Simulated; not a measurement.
**GaH2(NMe2) (C₂H₈GaN): geometry, orbitals and charge**

Aim: characterise GaH2(NMe2) (C₂H₈GaN) as a singlet: its structure, frontier levels and distribution of charge.

Computed with an electronic-structure code, Gaussian basis. Level: RKS PBE0-D4/def2-TZVP.

Plan: a search for the lowest solution at PBE0-D4/def2-SVP; a single point at PBE0-D4/def2-TZVP.

2 further runs of the same task are left out: 2 set aside as unsound or not needed.

## (1) The structure

The geometry is that of the singlet, from an earlier relaxation (B3LYP-D4/def2-SVP).

12 atoms, charge 0, spin multiplicity 1.

Atoms are counted from 1 here; the program's logs count them from 0.

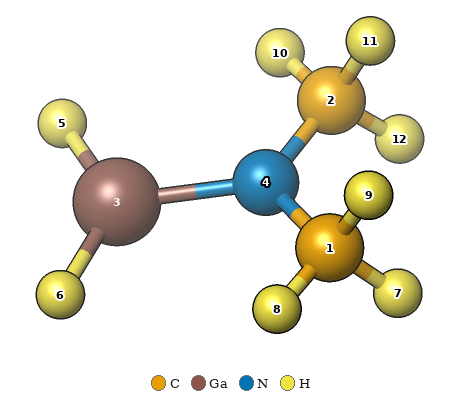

The structure; carbon amber, gallium brown, nitrogen blue, hydrogen yellow; atoms are numbered from 1 in the order of the file.

As a file:

```xyz
12

C    -0.7365   -0.4119    1.1294
C     0.0073   -0.8421   -1.1312
Ga    0.9581    1.6479    0.0021
N     0.0361    0.0627   -0.0004
H     1.7332    1.9910   -1.3136
H     0.8710    2.4872    1.3202
H    -1.8045   -0.5548    0.8656
H    -0.6904    0.3021    1.9658
H    -0.3658   -1.3900    1.4991
H     0.6039   -0.4465   -1.9674
H     0.4135   -1.8405   -0.8690
H    -1.0259   -1.0051   -1.5007
```

Bonds by kind at the end (by distance):

```
bond  count  shortest (Å)  longest (Å)
 C–N      2         1.449        1.449
Ga–N      1         1.834        1.834
 C–H      6         1.101        1.109
Ga–H      2         1.565        1.565
```

## (2) Searching for the lowest solution, PBE0-D4/def2-SVP

start.molden holds the orbitals of an earlier run on this state, given as this run's starting guess.

Contents of in.yaml:

```yaml
crystal:
  periodic: [false, false, false]
  atoms:
    - {symbol: C, position_ang: [-0.736476, -0.411910, 1.129391]}
    - {symbol: C, position_ang: [0.007289, -0.842055, -1.131230]}
    - {symbol: Ga, position_ang: [0.958140, 1.647885, 0.002108]}
    - {symbol: N, position_ang: [0.036066, 0.062725, -0.000369]}
    - {symbol: H, position_ang: [1.733235, 1.990951, -1.313587]}
    - {symbol: H, position_ang: [0.870951, 2.487220, 1.320247]}
    - {symbol: H, position_ang: [-1.804492, -0.554774, 0.865568]}
    - {symbol: H, position_ang: [-0.690393, 0.302095, 1.965806]}
    - {symbol: H, position_ang: [-0.365760, -1.389956, 1.499111]}
    - {symbol: H, position_ang: [0.603919, -0.446512, -1.967360]}
    - {symbol: H, position_ang: [0.413454, -1.840543, -0.868977]}
    - {symbol: H, position_ang: [-1.025932, -1.005137, -1.500709]}
basis:
  gaussian: {orbitals: def2-SVP, initial_orbitals: start.molden}
hamiltonian: {xc: pbe0, dispersion: d4}
output: {orbitals: {seedname: orbitals}}
```

On the command line:

```console
dft run in.yaml --threads 2 --pin off --events-out ev --progress --plain --max-ram 4352MiB
```

Standard output:

```text
Functional definition: PBE0
  name "PBE0"
  cite "Adamo & Barone, J. Chem. Phys. 110, 6158 (1999) doi:10.1063/1.478522"
  cite "Perdew, Burke & Ernzerhof, Phys. Rev. Lett. 77, 3865 (1996) doi:10.1103/PhysRevLett.77.3865"
  parent pbe
  parameter a = 0.25
  parameter kappa = 0.804
  parameter beta = 0.06672455060314922
  exchange = (1 - a)*pbe_x(kappa = kappa, mu = beta*pi^2/3) + a*exact_x
  correlation = pbe_c(beta = beta)
1341 factors; their error is unknown
mean field evaluation 1: about -56051.3807 eV, gradient 3.9e0 eV
mean field evaluation 2: about -56051.4165 eV, gradient 2.9e-2 eV
mean field evaluation 4: about -56051.5671 eV, gradient 1.4e-4 eV
mean field evaluation 8: about -56044.3903 eV, gradient 5.5e1 eV
mean field evaluation 16: about -56051.5671 eV, gradient 4.1e-2 eV
mean field -56051.56705682 eV, -2059.8570962215 hartree, gradient 2.6e-5 eV, S^2 0.000000; 1 other end points of the search recorded, 0 dependent functions left out
reference -56051.56708648 eV, -2059.8570973115 hartree; 29, 29 occupied and 85, 85 virtual orbitals, 1341 factors
Total energy: -56051.76654482 eV, -2059.8644272703 hartree
```

It took 3.2 s on 2 threads of Arm Neoverse V1, shared host.

From the report: HOMO -6.27 eV, LUMO -0.75 eV.

## (3) Single point, PBE0-D4/def2-TZVP

in.yaml, as its differences from that of step 2:

```diff
@@ -16,4 +16,5 @@
 basis:
-  gaussian: {orbitals: def2-SVP, initial_orbitals: start.molden}
+  gaussian: {orbitals: def2-TZVP, initial_orbitals: start.molden}
 hamiltonian: {xc: pbe0, dispersion: d4}
+scf: {omitted_lower_state_checks: [starts]}
 output: {orbitals: {seedname: orbitals}}
```

Launched as before.

Standard output:

```text
Functional definition: PBE0
  name "PBE0"
  cite "Adamo & Barone, J. Chem. Phys. 110, 6158 (1999) doi:10.1063/1.478522"
  cite "Perdew, Burke & Ernzerhof, Phys. Rev. Lett. 77, 3865 (1996) doi:10.1103/PhysRevLett.77.3865"
  parent pbe
  parameter a = 0.25
  parameter kappa = 0.804
  parameter beta = 0.06672455060314922
  exchange = (1 - a)*pbe_x(kappa = kappa, mu = beta*pi^2/3) + a*exact_x
  correlation = pbe_c(beta = beta)
these checks for a lower state are left out or cut short: starts
1280 factors; their error is unknown
mean field evaluation 1: about -56059.8839 eV, gradient 1.3e2 eV
mean field evaluation 2: about -56062.0550 eV, gradient 2.7e0 eV
mean field evaluation 4: about -56062.2531 eV, gradient 4.0e-1 eV
mean field evaluation 8: about -56062.2533 eV, gradient 2.2e-5 eV
mean field -56062.25332016 eV, -2060.2498091557 hartree, gradient 2.2e-5 eV, S^2 0.000000; 0 other end points of the search recorded, 0 dependent functions left out
reference -56062.25335589 eV, -2060.2498104686 hartree; 29, 29 occupied and 160, 160 virtual orbitals, 1280 factors
Total energy: -56062.45281423 eV, -2060.2571404275 hartree
Checks for a lower state left out: starts
```

Wall time 4.3 s (2 threads of Arm Neoverse V1, shared host).

From the report: HOMO -6.32 eV, LUMO -0.85 eV.

Mulliken charges, from this run's orbitals:

```
atom  value (e)
  C1      -0.29
  C2      -0.29
 Ga3       0.21
  N4      -0.20
  H5      -0.08
  H6      -0.08
  H7       0.12
  H8       0.14
  H9       0.12
 H10       0.14
 H11       0.12
 H12       0.12
```

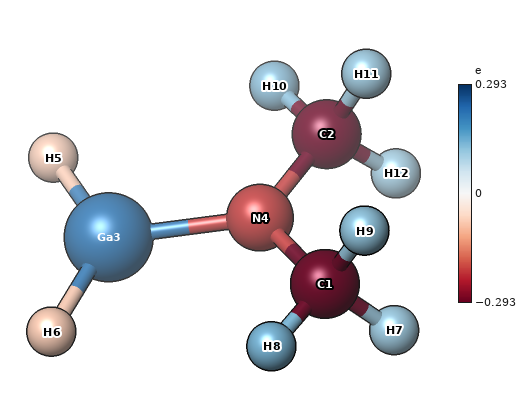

Mulliken charges, from this run's orbitals, as colours on the atoms.

Largest Mayer bond orders: Ga3–N4 1.23; C1–N4 0.98; C2–N4 0.98; C1–H8 0.97; C2–H10 0.97; C1–H7 0.96; C1–H9 0.96; C2–H11 0.96; C2–H12 0.96; Ga3–H5 0.94.

## (4) Results

| quantity | value |
| --- | --- |
| point group | C2v |
| commonest bond, hydrogen aside | C–N, 2 of mean length 1.449 Å |
| HOMO, LUMO at PBE0-D4/def2-TZVP | -6.32, -0.85 eV |

What this shows: No usable vibrations, so a minimum isn't proven.
